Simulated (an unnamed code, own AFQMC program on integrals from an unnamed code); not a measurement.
# BGe (doublet): AFQMC on the coupled-cluster ladder at distance Ge1–B2 = 6.736 Å, 6-31G, part 2 of 3

unnamed code, Gaussian basis, and an in-house AFQMC program on its integrals; all values are calculated; 6-31G, frozen cores. The steps go on from the part before.

## 13. CCSDTQ on UHF

in.yaml

```yaml
crystal:
  periodic: [false, false, false]
  atoms:
    - {symbol: Ge, position_ang: [0.000000, 0.000000, 0.000000]}
    - {symbol: B, position_ang: [0.000000, 0.000000, 6.736000]}
basis:
  gaussian: {orbitals: 6-31G}
magnetization: {spin_polarized: true, initial_magnetization: 1}
correlation: {method: ccsdtq, electrons: outside_noble_gas}
```

Launch:

```
dft run in.yaml --threads 1 --pin off --events-out ev --progress --plain --max-ram 16896MiB --backend cuda --devices 0, --max-vram 18GiB
```

Output:

```text
Functional definition: HF
  name "HF"
  cite "Fock, Z. Phys. 61, 126 (1930) doi:10.1007/BF01340294"
  parent pbe
  exchange = exact_x
  correlation = 0
580 factors; integrals over basis functions are off by at most 5.4e-8 eV
mean field evaluation 1: about -57123.2179 eV, gradient 7.6e0 eV
mean field evaluation 2: about -57123.2183 eV, gradient 7.6e0 eV
mean field evaluation 4: about -57121.3349 eV, gradient 1.3e1 eV
mean field evaluation 8: about -57128.9773 eV, gradient 9.4e-2 eV
mean field evaluation 16: about -57128.9841 eV, gradient 2.2e-6 eV
mean field evaluation 32: about -57130.0253 eV, gradient 3.8e-4 eV
mean field evaluation 64: about -57130.4871 eV, gradient 1.4e0 eV
mean field evaluation 96: about -57130.5442 eV, gradient 1.1e-1 eV
mean field evaluation 128: about -57130.4367 eV, gradient 2.3e0 eV
mean field evaluation 160: about -57130.5406 eV, gradient 2.2e-6 eV
mean field evaluation 192: about -57130.5417 eV, gradient 1.5e-1 eV
mean field evaluation 224: about -57130.5432 eV, gradient 1.9e-6 eV
mean field evaluation 256: about -57130.5432 eV, gradient 3.1e-4 eV
mean field evaluation 288: about -57130.5460 eV, gradient 9.5e-3 eV
mean field evaluation 320: about -57130.5471 eV, gradient 3.1e-3 eV
mean field evaluation 352: about -57130.0171 eV, gradient 5.2e-1 eV
mean field evaluation 384: about -57130.5442 eV, gradient 3.8e-4 eV
mean field evaluation 416: about -57129.5736 eV, gradient 5.1e0 eV
mean field evaluation 448: about -57130.0199 eV, gradient 3.8e-1 eV
mean field evaluation 480: about -57130.5406 eV, gradient 1.6e-2 eV
mean field evaluation 512: about -57130.0975 eV, gradient 5.3e0 eV
mean field evaluation 544: about -57130.5406 eV, gradient 1.5e-3 eV
mean field evaluation 576: about -57130.5432 eV, gradient 3.5e-4 eV
mean field evaluation 608: about -57130.0222 eV, gradient 3.6e-2 eV
mean field evaluation 640: about -57130.0211 eV, gradient 2.3e-1 eV
mean field evaluation 672: about -57130.0188 eV, gradient 3.9e-2 eV
mean field evaluation 704: about -57130.0140 eV, gradient 5.9e-1 eV
mean field evaluation 736: about -57130.0253 eV, gradient 7.7e-3 eV
mean field evaluation 768: about -57130.0186 eV, gradient 2.9e-3 eV
mean field evaluation 800: about -57128.9712 eV, gradient 5.2e-4 eV
mean field evaluation 832: about -57128.4412 eV, gradient 1.1e-3 eV
mean field evaluation 864: about -57128.4406 eV, gradient 4.2e-2 eV
mean field evaluation 896: about -57128.4414 eV, gradient 3.0e-2 eV
mean field evaluation 928: about -57128.9924 eV, gradient 1.7e0 eV
mean field evaluation 960: about -57128.9781 eV, gradient 2.3e-3 eV
mean field evaluation 992: about -57128.9764 eV, gradient 1.8e-3 eV
mean field evaluation 1024: about -57128.1808 eV, gradient 4.4e0 eV
mean field evaluation 1056: about -57129.5736 eV, gradient 5.1e0 eV
mean field evaluation 1088: about -57130.5471 eV, gradient 7.3e-2 eV
mean field evaluation 1120: about -57130.5339 eV, gradient 7.0e-1 eV
mean field evaluation 1152: about -57130.5408 eV, gradient 5.9e-2 eV
mean field evaluation 1184: about -57130.0251 eV, gradient 5.9e-2 eV
mean field evaluation 1216: about -57130.0167 eV, gradient 7.9e-1 eV
mean field evaluation 1248: about -57130.0212 eV, gradient 1.1e-3 eV
mean field evaluation 1280: about -57130.0156 eV, gradient 7.9e-1 eV
mean field evaluation 1312: about -57130.0186 eV, gradient 3.5e-3 eV
mean field evaluation 1344: about -57130.0186 eV, gradient 2.3e-3 eV
mean field evaluation 1376: about -57129.2835 eV, gradient 6.7e0 eV
mean field evaluation 1408: about -57130.0187 eV, gradient 6.2e-2 eV
mean field evaluation 1440: about -57130.5431 eV, gradient 1.5e-2 eV
mean field evaluation 1472: about -57130.5406 eV, gradient 3.8e-3 eV
mean field evaluation 1504: about -57130.0188 eV, gradient 1.9e-2 eV
mean field evaluation 1536: about -57130.0223 eV, gradient 2.0e-4 eV
mean field evaluation 1568: about -57130.0063 eV, gradient 1.1e0 eV
mean field evaluation 1600: about -57130.5430 eV, gradient 1.8e-2 eV
mean field evaluation 1632: about -57130.0185 eV, gradient 7.2e-2 eV
mean field evaluation 1664: about -57130.0222 eV, gradient 1.5e-2 eV
mean field evaluation 1696: about -57128.8426 eV, gradient 7.8e0 eV
mean field evaluation 1728: about -57130.5410 eV, gradient 2.9e-3 eV
mean field evaluation 1760: about -57130.5406 eV, gradient 1.6e-2 eV
mean field evaluation 1792: about -57129.9910 eV, gradient 4.3e-1 eV
mean field evaluation 1824: about -57130.0253 eV, gradient 3.4e-3 eV
mean field evaluation 1856: about -57130.0211 eV, gradient 9.5e-2 eV
mean field evaluation 1888: about -57130.0212 eV, gradient 1.3e-3 eV
mean field evaluation 1920: about -57130.0221 eV, gradient 1.5e-2 eV
mean field evaluation 1952: about -57130.0186 eV, gradient 2.9e-3 eV
mean field evaluation 1984: about -57130.0211 eV, gradient 1.7e-2 eV
mean field evaluation 2016: about -57130.0212 eV, gradient 2.9e-3 eV
mean field evaluation 2048: about -57128.9761 eV, gradient 3.7e-4 eV
mean field evaluation 2080: about -57130.4769 eV, gradient 1.8e0 eV
mean field evaluation 2112: about -57130.5450 eV, gradient 3.6e-1 eV
mean field evaluation 2144: about -57130.5406 eV, gradient 2.2e-4 eV
mean field evaluation 2176: about -57130.0190 eV, gradient 3.1e-3 eV
mean field evaluation 2208: about -57130.0114 eV, gradient 6.1e-1 eV
mean field evaluation 2240: about -57130.0223 eV, gradient 2.1e-3 eV
mean field evaluation 2272: about -57130.0115 eV, gradient 6.0e-1 eV
mean field evaluation 2304: about -57130.0212 eV, gradient 1.4e-3 eV
mean field evaluation 2336: about -57129.9650 eV, gradient 1.5e0 eV
mean field evaluation 2368: about -57130.0223 eV, gradient 1.3e-3 eV
mean field evaluation 2400: about -57130.0223 eV, gradient 3.3e-4 eV
mean field evaluation 2432: about -57129.7990 eV, gradient 6.8e0 eV
mean field evaluation 2464: about -57130.5442 eV, gradient 2.4e-3 eV
mean field evaluation 2496: about -57130.5012 eV, gradient 1.8e0 eV
mean field evaluation 2528: about -57130.5406 eV, gradient 3.2e-3 eV
mean field evaluation 2560: about -57129.9933 eV, gradient 4.3e-1 eV
mean field evaluation 2592: about -57130.0185 eV, gradient 2.4e-2 eV
mean field evaluation 2624: about -57130.0170 eV, gradient 6.4e-1 eV
mean field evaluation 2656: about -57130.0212 eV, gradient 2.2e-3 eV
mean field evaluation 2688: about -57130.0186 eV, gradient 6.2e-4 eV
mean field evaluation 2720: about -57129.9684 eV, gradient 1.5e0 eV
mean field evaluation 2752: about -57130.0187 eV, gradient 1.5e-2 eV
mean field evaluation 2784: about -57128.9841 eV, gradient 3.2e-2 eV
mean field evaluation 2816: about -57129.0940 eV, gradient 7.2e0 eV
mean field evaluation 2848: about -57130.5406 eV, gradient 2.2e-3 eV
mean field evaluation 2880: about -57130.5387 eV, gradient 3.6e-1 eV
mean field evaluation 2912: about -57130.5357 eV, gradient 8.6e-1 eV
mean field evaluation 2944: about -57130.0212 eV, gradient 3.5e-3 eV
mean field evaluation 2976: about -57130.0186 eV, gradient 8.1e-3 eV
mean field evaluation 3008: about -57130.0223 eV, gradient 8.2e-4 eV
mean field evaluation 3040: about -57130.0189 eV, gradient 1.5e-2 eV
mean field evaluation 3072: about -57130.0222 eV, gradient 2.9e-2 eV
mean field evaluation 3104: about -57130.0186 eV, gradient 4.3e-3 eV
mean field evaluation 3136: about -57130.0186 eV, gradient 1.2e-3 eV
mean field evaluation 3168: about -57128.9425 eV, gradient 6.7e-1 eV
mean field evaluation 3200: about -57130.0016 eV, gradient 3.2e-1 eV
mean field -57130.54714359 eV, -2099.5088830514 hartree, gradient 7.2e-10 eV, S^2 1.750818; 47 other end points of the search recorded, 0 dependent functions left out
determinant -57130.54714359 eV, -2099.5088830514 hartree, with singles and doubles -57132.35394730 eV, -2099.5752818629 hartree
determinant -57130.54418426 eV, -2099.5087742979 hartree, with singles and doubles -57132.35014143 eV, -2099.5751419997 hartree
determinant -57130.54317837 eV, -2099.5087373322 hartree, with singles and doubles -57132.34889350 eV, -2099.5750961392 hartree
determinant -57130.54100679 eV, -2099.5086575279 hartree, with singles and doubles -57132.34807740 eV, -2099.5750661479 hartree
determinant -57130.54063325 eV, -2099.5086438005 hartree, with singles and doubles -57132.34737821 eV, -2099.5750404534 hartree
determinant -57130.02525740 eV, -2099.4897040874 hartree, with singles and doubles -57132.19108693 eV, -2099.5692968548 hartree
determinant -57130.02227435 eV, -2099.4895944624 hartree, with singles and doubles -57132.18726016 eV, -2099.5691562234 hartree
determinant -57130.02225741 eV, -2099.4895938398 hartree, with singles and doubles -57132.18592695 eV, -2099.5691072287 hartree
determinant -57130.02217719 eV, -2099.4895908919 hartree, with singles and doubles -57132.18557928 eV, -2099.5690944524 hartree
determinant -57130.02130427 eV, -2099.4895588128 hartree, with singles and doubles -57132.18556471 eV, -2099.5690939167 hartree
determinant -57130.02124088 eV, -2099.4895564831 hartree, with singles and doubles -57132.18462783 eV, -2099.5690594871 hartree
determinant -57130.02122222 eV, -2099.4895557975 hartree, with singles and doubles -57132.18587073 eV, -2099.5691051628 hartree
determinant -57130.01902282 eV, -2099.4894749709 hartree, with singles and doubles -57132.18473514 eV, -2099.5690634306 hartree
determinant -57130.01881719 eV, -2099.4894674141 hartree, with singles and doubles -57132.18448221 eV, -2099.5690541357 hartree
determinant -57130.01862563 eV, -2099.4894603745 hartree, with singles and doubles -57132.18227217 eV, -2099.5689729184 hartree
determinant -57128.98409557 eV, -2099.4514420961 hartree, with singles and doubles -57131.22883098 eV, -2099.5339346006 hartree
determinant -57128.98399993 eV, -2099.4514385811 hartree, with singles and doubles -57131.22652275 eV, -2099.5338497750 hartree
determinant -57128.97828960 eV, -2099.4512287304 hartree, with singles and doubles -57131.21883273 eV, -2099.5335671719 hartree
determinant -57128.97613893 eV, -2099.4511496948 hartree, with singles and doubles -57131.21715278 eV, -2099.5335054348 hartree
determinant -57128.97116666 eV, -2099.4509669672 hartree, with singles and doubles -57131.21343838 eV, -2099.5333689333 hartree
determinant -57128.44381967 eV, -2099.4315873228 hartree, with singles and doubles -57129.26034920 eV, -2099.4615942296 hartree
determinant -57128.44364111 eV, -2099.4315807609 hartree, with singles and doubles -57129.26069457 eV, -2099.4616069218 hartree
determinant -57128.44141094 eV, -2099.4314988036 hartree, with singles and doubles -57129.25839489 eV, -2099.4615224099 hartree
determinant -57128.43772507 eV, -2099.4313633505 hartree, with singles and doubles -57129.25422651 eV, -2099.4613692248 hartree
determinant -57130.54714359 eV, -2099.5088830514 hartree, with singles and doubles -57132.35640444 eV, -2099.5753721611 hartree
determinant -57130.54418426 eV, -2099.5087742979 hartree, with singles and doubles -57132.35344464 eV, -2099.5752633906 hartree
determinant -57130.54317837 eV, -2099.5087373322 hartree, with singles and doubles -57132.35245998 eV, -2099.5752272048 hartree
determinant -57130.54100679 eV, -2099.5086575279 hartree, with singles and doubles -57132.35045030 eV, -2099.5751533505 hartree
determinant -57130.54063325 eV, -2099.5086438005 hartree, with singles and doubles -57132.34990035 eV, -2099.5751331402 hartree
determinant -57130.02525740 eV, -2099.4897040874 hartree, with singles and doubles -57132.23771625 eV, -2099.5710104506 hartree
determinant -57130.02227435 eV, -2099.4895944624 hartree, with singles and doubles -57132.23466134 eV, -2099.5708981847 hartree
determinant -57130.02225741 eV, -2099.4895938398 hartree, with singles and doubles -57132.23465158 eV, -2099.5708978261 hartree
determinant -57130.02217719 eV, -2099.4895908919 hartree, with singles and doubles -57132.23461025 eV, -2099.5708963071 hartree
determinant -57130.02130427 eV, -2099.4895588128 hartree, with singles and doubles -57132.23386981 eV, -2099.5708690965 hartree
determinant -57130.02124088 eV, -2099.4895564831 hartree, with singles and doubles -57132.23367122 eV, -2099.5708617984 hartree
determinant -57130.02122222 eV, -2099.4895557975 hartree, with singles and doubles -57132.23366342 eV, -2099.5708615119 hartree
determinant -57130.01902282 eV, -2099.4894749709 hartree, with singles and doubles -57132.23160220 eV, -2099.5707857633 hartree
determinant -57130.01881719 eV, -2099.4894674141 hartree, with singles and doubles -57132.23151290 eV, -2099.5707824815 hartree
determinant -57130.01862563 eV, -2099.4894603745 hartree, with singles and doubles -57132.23121449 eV, -2099.5707715152 hartree
15 core orbitals not correlated: weight in the atoms' cores, before any rotation towards them, 1.000 or more for the frozen orbitals, at most 0.000 for the correlated occupied ones
[... 1 line left out ...]
second order -1.07701899 eV of doubles, -0.00000000 eV of singles
[... 323 lines left out ...]
the amplitudes didn't converge, or were refused; trying again from the screening CCSD amplitudes
[... 327 lines left out ...]
Error: not converged in 300 cycles: update norm 5.843e-5, energy change -4.992e-11 eV, smallest ratio of the change in the update to the step in singles and doubles: 3.9e-5
```

It took 3.1 min on 1 × NVIDIA H100 80GB HBM3 with 1 thread of AMD EPYC 7R13 (Zen 3), shared host; peak host memory 1.6 GiB.

The run did not converge; it gives no energy for the table.

## 14. Phaseless AFQMC, CISD trial on UHF

It reads the integrals that the CCSD(T) run on this determinant wrote.

Launch:

```
afqmc ham --method phaseless --trial cisd --walkers 4000 --populations 20 --least-time 60 --time-step 0.005 --steps-per-block 50 --equilibration-blocks 40 --max-blocks 4000 --target-error 0.00032 --factor-cut 1e-05 --start spin_pure --seed 6058 --release-times 0.24,0.51,0.99,1.62,2.4 --release-step 0.03 --release-every 3 --taylor-order 6
```

Output:

```text
orbitals 23  electrons 4 3  factors 123 of 376
reference energy -2099.50888268 Eh
CCSD correlation -0.06648700 Eh in 13 cycles, weight of the determinant in the CISD state 0.9198
energy of the start -2099.575373 Eh
 block  time / (1/Eh)  mean weight  energy / Eh
     1     0.250  1.0000  -2099.575050
     2     0.500  1.0000  -2099.574958
     3     0.750  0.9999  -2099.574977
     4     1.000  1.0000  -2099.575074
     5     1.250  1.0000  -2099.575195
     6     1.500  0.9999  -2099.575285
     7     1.750  1.0000  -2099.575393
     8     2.000  0.9998  -2099.575436
     9     2.250  0.9999  -2099.575503
    10     2.500  1.0000  -2099.575500
    11     2.750  0.9999  -2099.575556
    13     3.250  0.9999  -2099.575744
    15     3.750  1.0000  -2099.575817
    17     4.250  1.0000  -2099.575915
    19     4.750  1.0001  -2099.575956
    21     5.250  0.9998  -2099.575960
    23     5.750  1.0001  -2099.575875
    25     6.250  1.0000  -2099.575832
    27     6.750  0.9998  -2099.575936
    29     7.250  1.0001  -2099.575856
    31     7.750  0.9999  -2099.576132
    33     8.250  0.9998  -2099.575877
    35     8.750  1.0000  -2099.575788
    37     9.250  1.0000  -2099.575806
    39     9.750  1.0001  -2099.575903
    41    10.250  0.9999  -2099.576111
    43    10.750  1.0001  -2099.575967
    45    11.250  1.0000  -2099.575727
    47    11.750  0.9999  -2099.575889
    49    12.250  1.0002  -2099.575791
    51    12.750  1.0002  -2099.575716
    53    13.250  1.0000  -2099.575729
    55    13.750  1.0000  -2099.575868
    57    14.250  1.0000  -2099.575840
    59    14.750  0.9999  -2099.575767
    61    15.250  0.9998  -2099.575808
    63    15.750  1.0000  -2099.576050
    65    16.250  1.0002  -2099.575981
    67    16.750  1.0001  -2099.576009
    69    17.250  1.0001  -2099.575951
    71    17.750  1.0000  -2099.575847
    73    18.250  1.0001  -2099.575884
    75    18.750  0.9998  -2099.575691
    77    19.250  0.9998  -2099.576027
    79    19.750  0.9999  -2099.575624
    81    20.250  1.0000  -2099.576056
    83    20.750  1.0001  -2099.575789
    85    21.250  1.0000  -2099.575957
    87    21.750  1.0002  -2099.575694
    89    22.250  1.0004  -2099.575674
error from the spread of 20 populations
released: time / (1/Eh)  energy / Eh  error  mean overlap
  0.24  -2099.575908  0.000031  0.9992
  0.51  -2099.575943  0.000024  0.9971
  0.99  -2099.575976  0.000028  0.9962
  1.62  -2099.575956  0.000041  0.9935
  2.40  -2099.576029  0.000024  0.9910
energy -2099.575851 +/- 0.000037 Eh
```

Energy -57132.3694 ± 0.0010 eV. Caveats: constraint bias not in the error.

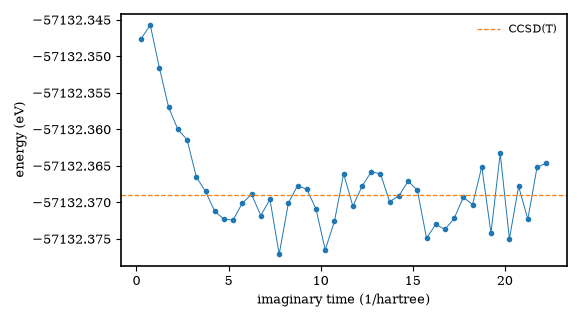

Block energies along the walk.

## 15. Phaseless AFQMC, single-determinant trial on UHF

It reads the integrals that the CCSD(T) run on this determinant wrote.

Launch:

```
afqmc ham --method phaseless --trial hf --walkers 4000 --populations 20 --least-time 40 --time-step 0.005 --steps-per-block 20 --equilibration-blocks 160 --max-blocks 4000 --target-error 0.0016 --factor-cut 1e-05 --start spin_pure --seed 7510 --taylor-order 6
```

Output:

```text
orbitals 23  electrons 4 3  factors 123 of 376
reference energy -2099.50888268 Eh
CCSD correlation -0.06648700 Eh in 13 cycles, weight of the determinant in the CISD state 0.9198
energy of the start -2099.508894 Eh
 block  time / (1/Eh)  mean weight  energy / Eh
     1     0.100  1.0001  -2099.515340
     2     0.200  1.0001  -2099.520787
     3     0.300  1.0002  -2099.525260
     4     0.400  1.0002  -2099.529258
     5     0.500  1.0003  -2099.533156
     6     0.600  1.0002  -2099.536572
     7     0.700  1.0002  -2099.539854
     8     0.800  1.0000  -2099.542632
     9     0.900  1.0002  -2099.545131
    10     1.000  1.0000  -2099.547332
    13     1.300  1.0001  -2099.552740
    19     1.900  1.0000  -2099.560474
    25     2.500  1.0001  -2099.564717
    31     3.100  1.0001  -2099.567797
    37     3.700  0.9999  -2099.572323
    43     4.300  1.0000  -2099.572310
    49     4.900  1.0000  -2099.573591
    55     5.500  1.0000  -2099.573553
    61     6.100  0.9999  -2099.572653
    67     6.700  0.9998  -2099.572372
    73     7.300  0.9999  -2099.571939
    79     7.900  0.9999  -2099.572831
    85     8.500  1.0000  -2099.572396
    91     9.100  1.0001  -2099.573523
    97     9.700  0.9998  -2099.574505
   103    10.300  1.0000  -2099.573653
   109    10.900  0.9996  -2099.572797
   115    11.500  1.0000  -2099.574369
   121    12.100  1.0001  -2099.572817
   127    12.700  0.9999  -2099.575378
   133    13.300  0.9999  -2099.573486
   139    13.900  1.0001  -2099.574641
   145    14.500  1.0000  -2099.572923
   151    15.100  0.9998  -2099.571770
   157    15.700  1.0002  -2099.572564
   163    16.300  0.9998  -2099.571596
   169    16.900  0.9999  -2099.570521
   175    17.500  0.9996  -2099.573987
   181    18.100  1.0002  -2099.571328
   187    18.700  0.9999  -2099.571762
   193    19.300  1.0002  -2099.571648
   199    19.900  1.0001  -2099.572107
   205    20.500  1.0002  -2099.570458
   211    21.100  0.9999  -2099.570357
   217    21.700  1.0000  -2099.568599
   223    22.300  0.9998  -2099.569332
   229    22.900  1.0000  -2099.569993
   235    23.500  1.0000  -2099.570539
error from the spread of 20 populations
energy -2099.571107 +/- 0.000815 Eh
```

Energy -57132.2404 ± 0.0222 eV. Caveats: constraint bias not in the error.

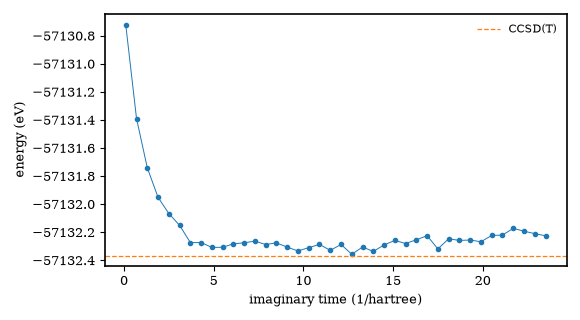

Block energies along the walk.

## 16. Phaseless AFQMC, CISD trial on UHF (settings varied)

It reads the integrals that the CCSD(T) run on this determinant wrote.

Launch:

```
afqmc ham --method phaseless --trial cisd --walkers 10 --populations 1 --least-time 40 --time-step 0.01 --steps-per-block 50 --equilibration-blocks 12 --max-blocks 120 --target-error 0.00128 --factor-cut 1e-05 --start spin_pure --seed 9180 --taylor-order 6
```

Output:

```text
orbitals 23  electrons 4 3  factors 123 of 376
reference energy -2099.50888268 Eh
CCSD correlation -0.06648700 Eh in 13 cycles, weight of the determinant in the CISD state 0.9198
energy of the start -2099.575373 Eh
 block  time / (1/Eh)  mean weight  energy / Eh
     1     0.500  0.9982  -2099.574885
     2     1.000  0.9976  -2099.574771
     3     1.500  0.9973  -2099.575487
     4     2.000  0.9965  -2099.574930
     5     2.500  1.0007  -2099.575883
     6     3.000  1.0046  -2099.575431
     7     3.500  1.0030  -2099.575008
     8     4.000  1.0010  -2099.575016
     9     4.500  1.0017  -2099.578033
    10     5.000  1.0023  -2099.576214
    11     5.500  0.9981  -2099.575174
    13     6.500  0.9978  -2099.574911
    15     7.500  1.0021  -2099.575518
    17     8.500  1.0043  -2099.579878
    19     9.500  0.9922  -2099.577070
    21    10.500  1.0003  -2099.575095
    23    11.500  1.0038  -2099.576516
    25    12.500  0.9947  -2099.574922
    27    13.500  0.9954  -2099.576008
    29    14.500  0.9936  -2099.576181
    31    15.500  1.0014  -2099.574113
    33    16.500  1.0071  -2099.575711
    35    17.500  1.0010  -2099.575243
    37    18.500  1.0017  -2099.578611
    39    19.500  0.9984  -2099.574745
    41    20.500  0.9979  -2099.574690
    43    21.500  1.0040  -2099.575582
    45    22.500  1.0028  -2099.575783
    47    23.500  1.0017  -2099.573320
    49    24.500  0.9995  -2099.574281
    51    25.500  1.0035  -2099.575700
    53    26.500  0.9948  -2099.576307
    55    27.500  1.0007  -2099.574995
    57    28.500  0.9985  -2099.575249
    59    29.500  1.0011  -2099.575693
    61    30.500  1.0086  -2099.575702
    63    31.500  0.9998  -2099.575655
    65    32.500  1.0006  -2099.577839
    67    33.500  0.9969  -2099.575124
    69    34.500  0.9985  -2099.571310
    71    35.500  1.0032  -2099.574844
    73    36.500  0.9970  -2099.574944
    75    37.500  1.0045  -2099.574443
    77    38.500  1.0060  -2099.572799
    79    39.500  1.0133  -2099.577104
    81    40.500  0.9980  -2099.574509
    83    41.500  0.9984  -2099.575576
    85    42.500  1.0008  -2099.574123
    87    43.500  1.0009  -2099.574277
    89    44.500  1.0021  -2099.587300
    91    45.500  1.0002  -2099.574741
blocks merged  error / Eh  count
     1  0.000269  80
     2  0.000309  40
     4  0.000302  20
     8  0.000308  10
energy -2099.575797 +/- 0.000309 Eh
```

Energy -57132.3680 ± 0.0084 eV. Caveats: constraint bias not in the error.

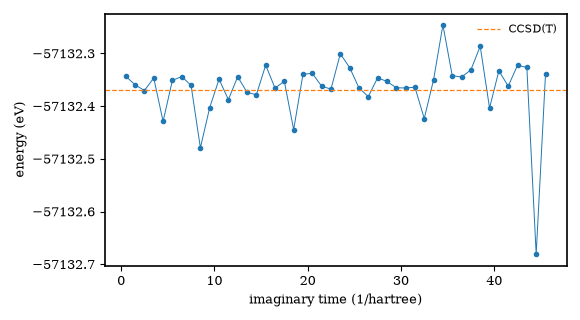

Block energies along the walk.

[end of part 2 of 3]
